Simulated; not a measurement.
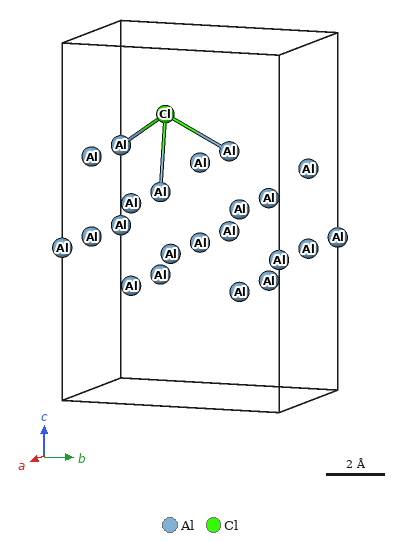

Figure 1. The input geometry (ball-and-stick view of the cell of the calculation, with the vacuum cut short, seen slightly off an axis). An atom can appear more than once, as a periodic image.

# Run report: Al16Cl, geometry relaxation (part 1 of 2)

Al16Cl (slab, 17 atoms in the cell), computed with DFT PBE, scalar-relativistic, plane waves, PAW, PAW set soft_1, no spin polarisation.

The structure derives from an entry of the Crystallography Open Database. The input holds or restrains some coordinates. Forces given for the steps count only the free coordinates.

**What the program printed**
```
Engine: dft, x86_64-unknown-linux-gnu
Pseudopotentials: kind: paw
Pseudopotential: Al, paw, valence charge 3, recommended cutoff 420 eV (normal), [file]
Pseudopotential: Cl, paw, valence charge 7, recommended cutoff 420 eV (normal), [file]
Functional definition: PBE
  parameter kappa = 0.804
  parameter beta = 0.06672455060314922
  exchange = pbe_x(kappa = kappa, mu = beta*pi^2/3)
  correlation = pbe_c(beta = beta)
Crystal: 17 atoms, lattice volume = 911.468 Å³
Basis set: ecut = 420 eV, 17897 PW (Γ), exchange–correlation on 80×120×270 points (8 copies of the dense FFT grid, shifted against one another)
Bands: 45, of which v1, the nominal top of the filled ones, is band 28 counted from 1 (27 counted from 0)
Symmetry: 2 space group operations
Space group: Pm (ITA 6), of the structure as read, at distance tolerance 9.7e-5 Å
k-points: 9 of 20 (time reversal used)
Non-local potential: Al, projectors of the file, l = 0: 2, l = 1: 2, l = 2: 1
Non-local potential: Cl, projectors of the file, l = 0: 2, l = 1: 2, l = 2: 1
PAW form: soft (Blöchl's): semilocal exchange-correlation on the pseudo side does not see the compensation charge
PAW one-centre angular grid: Al, 110 points (default); XC on 64 Gauss nodes
PAW one-centre angular grid: Cl, 110 points (default); XC on 64 Gauss nodes
Initial density: superposition of atomic densities (neutral atoms: chi_scale 0, normalization atom)
Initial wavefunctions: pseudopotential atomic-orbital guess
Functional: x = pbe(κ = 0.804, μ = 0.2195149727645171), c = pbe(β = 0.06672455060314922)
SCF iter   1: F=—  HF=-9678.474925 eV  |F-HF|=—  |Δ(HF+E_count)|=         —  Δρ=1.69e-2  dr2=1.53e1  ethr=3.10e-3  p=-0.000 e·Å  D=-6.29e-8 V/Å  ΔV_dip=0.00 eV  dr2_dipole=2.07e-2  V_vac-E_F(+/−)=6.20/6.20 eV  ⟨swp⟩=10.2  Hψ=2527  notcnv=0
efield: sawtooth ramp at fractional position 0.8238 (placed from the atoms, in the widest stretch of the axis that holds none; the zero of the levels goes with the place), width 0.0400; the density the first Hamiltonian is built on has a dipole p = -0.000 e·Å; the dipole correction subtracts the counter field D = -6.29e-8 V/Å, which shifts the + side's vacuum level by +0.00 eV against the − side's; the planar-averaged density in the ramp window peaks in size at 1.4e-7 e/Å³
preconditioner: auto → LDOS  [metal: Δε(μ)=0.029 eV  Ē_g=6.294 eV  σ=0.100 eV  W_gap=0.17  n_scr=84 (ndim 8)  ℏωp=9.0 eV  f_vac=0.512  D(μ)=8.76/eV (n_scr^D=32)  β→1.0]
SCF iter   2: F=—  HF=-9675.593420 eV  |F-HF|=—  |Δ(HF+E_count)|=    2.88e0  Δρ=8.15e-3  dr2=1.15e0  ethr=3.10e-3  p=-0.011 e·Å  D=-2.24e-3 V/Å  ΔV_dip=0.04 eV  dr2_dipole=1.10e-3  V_vac-E_F(+/−)=4.23/4.19 eV  ⟨swp⟩=3.6  Hψ=921  notcnv=0  defer=86
SCF iter   3: F=—  HF=-9675.543803 eV  |F-HF|=—  |Δ(HF+E_count)|=   4.96e-2  Δρ=2.02e-3  dr2=9.93e-2  ethr=2.08e-3  p=-0.050 e·Å  D=-9.89e-3 V/Å  ΔV_dip=0.20 eV  dr2_dipole=2.60e-5  V_vac-E_F(+/−)=4.43/4.23 eV  ⟨swp⟩=2.4  Hψ=656  notcnv=0  defer=80
SCF iter   4: F=—  HF=-9675.525171 eV  |F-HF|=—  |Δ(HF+E_count)|=   1.86e-2  Δρ=7.96e-4  dr2=2.80e-2  ethr=1.81e-4  p=-0.033 e·Å  D=-6.65e-3 V/Å  ΔV_dip=0.13 eV  dr2_dipole=4.36e-6  V_vac-E_F(+/−)=4.33/4.20 eV  ⟨swp⟩=2.0  Hψ=674  notcnv=0  defer=80
SCF iter   5: F=—  HF=-9675.520823 eV  |F-HF|=—  |Δ(HF+E_count)|=   4.35e-3  Δρ=1.91e-4  dr2=1.14e-3  ethr=5.08e-5  p=-0.039 e·Å  D=-7.75e-3 V/Å  ΔV_dip=0.15 eV  dr2_dipole=4.59e-6  V_vac-E_F(+/−)=4.32/4.17 eV  ⟨swp⟩=2.2  Hψ=568  notcnv=0  defer=80
SCF iter   6: F=—  HF=-9675.520653 eV  |F-HF|=—  |Δ(HF+E_count)|=   1.70e-4  Δρ=6.33e-5  dr2=7.92e-5  ethr=2.07e-6  p=-0.041 e·Å  D=-8.14e-3 V/Å  ΔV_dip=0.16 eV  dr2_dipole=7.72e-6  V_vac-E_F(+/−)=4.32/4.16 eV  ⟨swp⟩=2.3  Hψ=655  notcnv=0  defer=80
SCF iter   7: F=-9675.520667 eV  HF=-9675.520666 eV  |F-HF|=7.27e-7  |Δ(HF+E_count)|=   1.29e-5  Δρ=2.01e-5  dr2=7.61e-6  ethr=2.84e-8  p=-0.040 e·Å  D=-8.00e-3 V/Å  ΔV_dip=0.16 eV  dr2_dipole=6.51e-7  V_vac-E_F(+/−)=4.32/4.16 eV  ⟨swp⟩=32.9  Hψ=5648  notcnv=0
SCF 1 converged in 7 iterations: F = -9675.520667 eV  dr2 = 7.61e-6
  greatest PAW one-centre occupation: 0.913 electrons in one spin orbital (limit 2), on the Cl atom at site 16 (counted from 0), in its partial waves of l = 0
relax step   1: F+E_penalty+E_count = -9675.52066687 eV  Δ(F+E_penalty+E_count) = +0.000e0 eV  max|allowed force component| = 1.051e0 eV/Å  Δτ_max = 0.0000 Å  (7 SCF iters, dr2 threshold 1.56e-5 eV, accepted)
Initial density: handed on by an earlier stage of this run
Initial wavefunctions: those handed on with the density
iter 1 solved again at ethr=3.52e-4 eV; its pass at ethr=3.10e-3 eV (dr2=1.94e-1 eV) is discarded
SCF iter   1: F=—  HF=-9675.704500 eV  |F-HF|=—  |Δ(HF+E_count)|=         —  Δρ=2.16e-3  dr2=2.04e-1  ethr=3.52e-4  p=-0.040 e·Å  D=-8.00e-3 V/Å  ΔV_dip=0.16 eV  dr2_dipole=5.22e-2  V_vac-E_F(+/−)=4.34/4.18 eV  ⟨swp⟩=1.2  Hψ=1354  notcnv=0  defer=82
efield: sawtooth ramp at fractional position 0.8238 (handed on by an earlier solve), width 0.0400; the density the first Hamiltonian is built on has a dipole p = -0.040 e·Å; the dipole correction subtracts the counter field D = -8.00e-3 V/Å, which shifts the + side's vacuum level by +0.16 eV against the − side's; the planar-averaged density in the ramp window peaks in size at 1.0e-6 e/Å³
preconditioner: auto → LDOS  [metal: Δε(μ)=0.050 eV  Ē_g=6.070 eV  σ=0.100 eV  W_gap=0.27  n_scr=84 (ndim 8)  ℏωp=9.0 eV  f_vac=0.530  D(μ)=3.78/eV (n_scr^D=10)  β→1.0]
SCF iter   2: F=—  HF=-9675.696770 eV  |F-HF|=—  |Δ(HF+E_count)|=   7.73e-3  Δρ=2.26e-3  dr2=2.20e-1  ethr=3.52e-4  p=-0.172 e·Å  D=-3.41e-2 V/Å  ΔV_dip=0.67 eV  dr2_dipole=6.60e-2  V_vac-E_F(+/−)=4.81/4.14 eV  ⟨swp⟩=2.7  Hψ=665  notcnv=0  defer=82
SCF iter   3: F=—  HF=-9675.664417 eV  |F-HF|=—  |Δ(HF+E_count)|=   3.24e-2  Δρ=2.03e-4  dr2=2.35e-3  ethr=3.52e-4  p=-0.105 e·Å  D=-2.08e-2 V/Å  ΔV_dip=0.41 eV  dr2_dipole=7.59e-4  V_vac-E_F(+/−)=4.58/4.17 eV  ⟨swp⟩=2.6  Hψ=686  notcnv=0  defer=82
SCF iter   4: F=—  HF=-9675.664125 eV  |F-HF|=—  |Δ(HF+E_count)|=   2.92e-4  Δρ=6.41e-5  dr2=9.18e-5  ethr=4.27e-6  p=-0.111 e·Å  D=-2.20e-2 V/Å  ΔV_dip=0.43 eV  dr2_dipole=2.52e-6  V_vac-E_F(+/−)=4.60/4.17 eV  ⟨swp⟩=2.4  Hψ=618  notcnv=0  defer=82
SCF iter   5: F=-9675.664108 eV  HF=-9675.664108 eV  |F-HF|=3.27e-8  |Δ(HF+E_count)|=   1.65e-5  Δρ=1.44e-5  dr2=3.15e-6  ethr=1.26e-7  p=-0.111 e·Å  D=-2.20e-2 V/Å  ΔV_dip=0.44 eV  dr2_dipole=1.58e-8  V_vac-E_F(+/−)=4.60/4.17 eV  ⟨swp⟩=29.0  Hψ=5414  notcnv=0
SCF 2 converged in 5 iterations: F = -9675.664108 eV  dr2 = 3.15e-6
  greatest PAW one-centre occupation: 0.911 electrons in one spin orbital (limit 2), on the Cl atom at site 16 (counted from 0), in its partial waves of l = 0
relax step   2: F+E_penalty+E_count = -9675.66410847 eV  Δ(F+E_penalty+E_count) = -1.434e-1 eV  max|allowed force component| = 4.336e-1 eV/Å  Δτ_max = 0.1950 Å  (5 SCF iters, dr2 threshold 6.91e-5 eV, accepted)
SCF iter   1: F=—  HF=-9675.722538 eV  |F-HF|=—  |Δ(HF+E_count)|=         —  Δρ=1.66e-3  dr2=1.25e-1  ethr=2.45e-3  p=-0.111 e·Å  D=-2.20e-2 V/Å  ΔV_dip=0.44 eV  dr2_dipole=3.33e-2  V_vac-E_F(+/−)=4.62/4.19 eV  ⟨swp⟩=2.8  Hψ=821  notcnv=0  defer=77
efield: sawtooth ramp at fractional position 0.8238 (handed on by an earlier solve), width 0.0400; the density the first Hamiltonian is built on has a dipole p = -0.111 e·Å; the dipole correction subtracts the counter field D = -2.20e-2 V/Å, which shifts the + side's vacuum level by +0.44 eV against the − side's; the planar-averaged density in the ramp window peaks in size at 8.1e-7 e/Å³
preconditioner: auto → LDOS  [metal: Δε(μ)=0.036 eV  Ē_g=6.011 eV  σ=0.100 eV  W_gap=0.20  n_scr=84 (ndim 8)  ℏωp=9.0 eV  f_vac=0.528  D(μ)=4.39/eV (n_scr^D=10)  β→1.0]
SCF iter   2: F=—  HF=-9675.712156 eV  |F-HF|=—  |Δ(HF+E_count)|=   1.04e-2  Δρ=1.57e-3  dr2=8.78e-2  ethr=2.27e-4  p=-0.216 e·Å  D=-4.29e-2 V/Å  ΔV_dip=0.85 eV  dr2_dipole=2.36e-2  V_vac-E_F(+/−)=5.01/4.16 eV  ⟨swp⟩=2.1  Hψ=769  notcnv=0  defer=77
SCF iter   3: F=—  HF=-9675.697691 eV  |F-HF|=—  |Δ(HF+E_count)|=   1.45e-2  Δρ=1.68e-4  dr2=1.14e-3  ethr=1.60e-4  p=-0.170 e·Å  D=-3.38e-2 V/Å  ΔV_dip=0.67 eV  dr2_dipole=2.65e-4  V_vac-E_F(+/−)=4.85/4.18 eV  ⟨swp⟩=2.0  Hψ=572  notcnv=0  defer=77
SCF iter   4: F=—  HF=-9675.697438 eV  |F-HF|=—  |Δ(HF+E_count)|=   2.53e-4  Δρ=3.39e-5  dr2=2.88e-5  ethr=2.07e-6  p=-0.175 e·Å  D=-3.48e-2 V/Å  ΔV_dip=0.69 eV  dr2_dipole=1.30e-6  V_vac-E_F(+/−)=4.86/4.18 eV  ⟨swp⟩=2.0  Hψ=654  notcnv=0  defer=77
SCF iter   5: F=-9675.697436 eV  HF=-9675.697439 eV  |F-HF|=2.41e-6  |Δ(HF+E_count)|=   1.26e-6  Δρ=1.46e-5  dr2=4.18e-6  ethr=2.14e-8  p=-0.175 e·Å  D=-3.48e-2 V/Å  ΔV_dip=0.69 eV  dr2_dipole=2.43e-7  V_vac-E_F(+/−)=4.86/4.18 eV  ⟨swp⟩=27.1  Hψ=4842  notcnv=0
SCF 3 converged in 5 iterations: F = -9675.697436 eV  dr2 = 4.18e-6
  Residual-converged pass: ⟨swp⟩=1.1  Hψ=442  notcnv=0  max |occ|·‖R‖ = 6.6e-9 eV (tolerance 1.0e-8 eV)  dr2=4.18e-6  dr2_onsite=3.15e-8  max |Δocc| = 3.3e-10
  greatest PAW one-centre occupation: 0.910 electrons in one spin orbital (limit 2), on the Cl atom at site 16 (counted from 0), in its partial waves of l = 0
relax step   3: F+E_penalty+E_count = -9675.69743637 eV  Δ(F+E_penalty+E_count) = -3.333e-2 eV  max|allowed force component| = 4.366e-3 eV/Å  Δτ_max = 0.1583 Å  (5 SCF iters, dr2 threshold 1.17e-5 eV, accepted)
iter 1 solved again at ethr=7.48e-9 eV; its pass at ethr=3.10e-3 eV (dr2=4.12e-6 eV) is discarded
SCF iter   1: F=—  HF=-9675.697499 eV  |F-HF|=—  |Δ(HF+E_count)|=         —  Δρ=1.45e-5  dr2=4.11e-6  ethr=7.48e-9  p=-0.175 e·Å  D=-3.48e-2 V/Å  ΔV_dip=0.69 eV  dr2_dipole=2.06e-7  V_vac-E_F(+/−)=4.86/4.18 eV  ⟨swp⟩=1.0  Hψ=1026  notcnv=0
efield: sawtooth ramp at fractional position 0.8238 (handed on by an earlier solve), width 0.0400; the density the first Hamiltonian is built on has a dipole p = -0.175 e·Å; the dipole correction subtracts the counter field D = -3.48e-2 V/Å, which shifts the + side's vacuum level by +0.69 eV against the − side's; the planar-averaged density in the ramp window peaks in size at 8.4e-7 e/Å³
preconditioner: auto → LDOS  [metal: Δε(μ)=0.049 eV  Ē_g=5.985 eV  σ=0.100 eV  W_gap=0.27  n_scr=84 (ndim 8)  ℏωp=9.0 eV  f_vac=0.528  D(μ)=4.22/eV (n_scr^D=10)  β→1.0]
SCF iter   2: F=—  HF=-9675.697440 eV  |F-HF|=—  |Δ(HF+E_count)|=   5.89e-5  Δρ=1.36e-5  dr2=3.96e-6  ethr=7.48e-9  p=-0.174 e·Å  D=-3.46e-2 V/Å  ΔV_dip=0.68 eV  dr2_dipole=2.55e-7  V_vac-E_F(+/−)=4.86/4.18 eV  ⟨swp⟩=2.7  Hψ=612  notcnv=0
SCF iter   3: F=-9675.697439 eV  HF=-9675.697439 eV  |F-HF|=3.06e-8  |Δ(HF+E_count)|=   9.72e-7  Δρ=1.75e-6  dr2=4.77e-8  ethr=1.82e-10  p=-0.175 e·Å  D=-3.47e-2 V/Å  ΔV_dip=0.68 eV  dr2_dipole=2.60e-9  V_vac-E_F(+/−)=4.86/4.18 eV  ⟨swp⟩=11.6  Hψ=3337  notcnv=0
SCF 4 converged in 3 iterations: F = -9675.697439 eV  dr2 = 4.77e-8
relax step   4: F+E_penalty+E_count = -9675.69743880 eV  Δ(F+E_penalty+E_count) = -2.424e-6 eV  max|allowed force component| = 2.950e-3 eV/Å  Δτ_max = 0.0000 Å  (3 SCF iters, accepted)
```

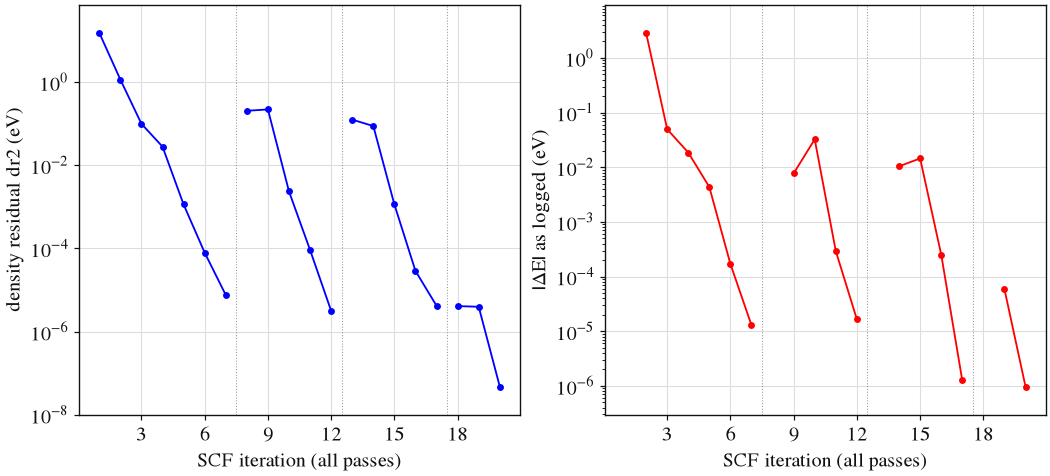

Figure 2. Convergence of the self-consistent field: density residual dr2 and size of the energy change against the SCF iteration. The dotted lines part the SCF passes of the relaxation: geometry steps, rejected trials and re-solves on a re-selected basis. The passes take 7, 5, 5 and 3 iterations.

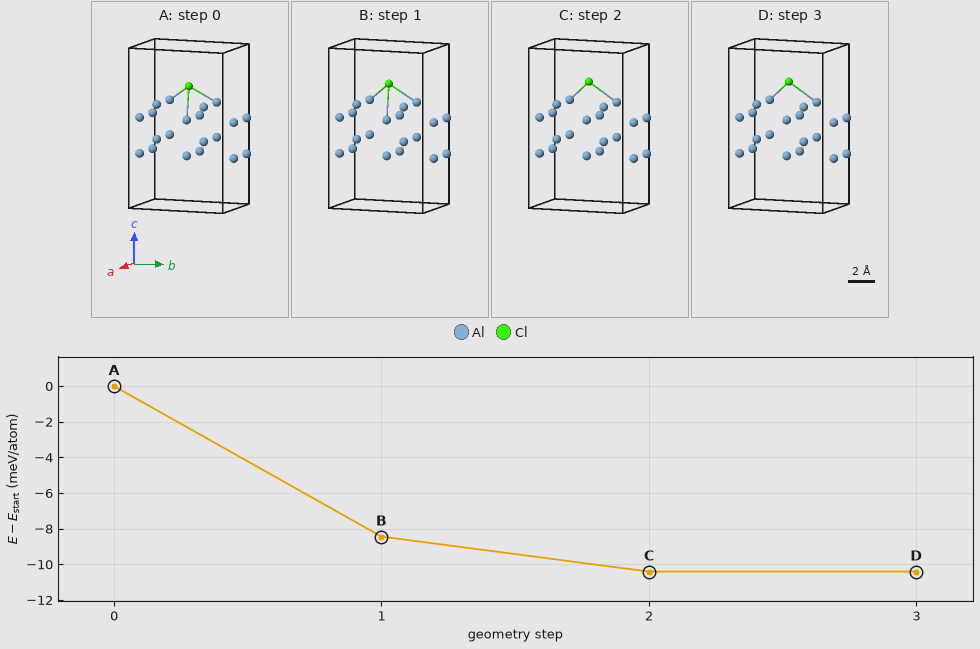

Figure 3. Frames of the restrained relaxation (ball-and-stick view of the cell of the calculation, with the vacuum cut short (origin shifted), seen slightly off an axis) above the curves, on which the letters mark them (the first geometry is step 0 here and step 1 in the log).

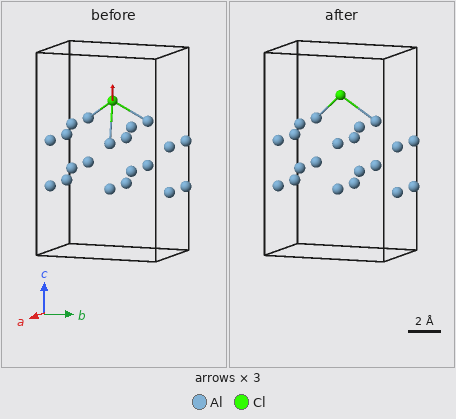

Figure 4. Before (left) and after (right) the restrained relaxation, at one scale (ball-and-stick view of the cell of the calculation, with the vacuum cut short (origin shifted), seen slightly off an axis). The red arrows give the displacements, magnified 3 times. Over 3 geometry steps the energy falls by 10.4 meV per atom. The largest force component goes from 1.1 to 0.0029 eV/Å. The largest move is that of Cl17, 0.35 Å. Al stays in place. The cell doesn't change. Among the contacts that change: Al9–Cl17 2.717 → 3.066 Å, Al13–Cl17 2.601 → 2.799 Å. Among the angles that change: Al13–Cl17–Al14 101.9° → 92.4°. (Atoms are counted from 1 in the order of the input.)

```
WARN: The output density's exchange-correlation potential varies sharply where the density is thin. Do not read a vacuum level from v_tot or v_xc, or from such a field of the output density. On a cell that repeats whose density bears no net charge and no dipole along the vacuum's axis use v_es (v_loc + v_h of the components); under efield.dipole_correction with no amplitude use v_es + v_field, which holds any external_charges[].barrier, or the levels of the report's work_function block, which leave it out; under a non-zero efield.amplitude the vacuum is tilted and has no level; on a cell that repeats and bears such a dipole with no correction it is tilted too, and efield.dipole_correction with no amplitude gives each side of its ramp a level where efield: is served; in a cell that repeats whose density bears a net charge (total_charge, or a fill off its count) it is curved and has none; of a slab under crystal.periodic whose density bears no net charge use v_es, which has a level on each side, short of where the two are joined; of another it falls or rises all the way out and has none; of a slab beside external_charges read slab_vacuum_level instead, which it has where they leave it neutral. The grid or the basis barely resolves most such structure, and the values can differ between equally converged runs; as a rule a tighter scf.convergence.dr2_threshold does not remove it. Where the density itself ripples (under the LDA too) a higher basis.ecutwfc lessens it. The files hold the spikes' plane waves up to the density's cutoff. Files: v_tot_of_output_density and the like, and their columns of v_z.tsv (output.write_potential); v_xc_of_output_density and the like, and their columns of v_comp_z.tsv (output.write_potential_components). Measured: with its Gaussian average of σ = 0.25 Å subtracted twice, the exchange-correlation potential is over 0.1 eV at 85 of the grid points where the equally averaged density (valence and model cores) is under 1e-3 e/Å³, and 0.360 eV at the most among them, at an averaged density of 9.4e-4 e/Å³. The input density's (outcome.potential() and, of a run that writes arrays, v_tot and v_xc) is over 0.1 eV, so measured, at 91 points of its own thin density, 0.359 eV at the most. See output.write_potential in the manual, Limitations
SCF converged after 3 iterations
Free energy (F): -9675.697439 eV
Harris-Foulkes:  -9675.697439 eV  (|F-HF|=3.06e-8)
Internal energy: -9675.676358 eV  (E = F + TS)
```

The PBE relaxation behind this (17 atoms in its input) needed 75 s (wall time) on 2 threads of Intel Xeon Platinum 8488C (Sapphire Rapids), with a peak memory of 1.1 GiB. Launch command: `dft run input.yaml --threads 2 --pin off --max-ram 6144MiB --backend cpu --events-out ev --progress --plain --runs-dir out`. The host was shared, so the time is rough. The program was a development build.
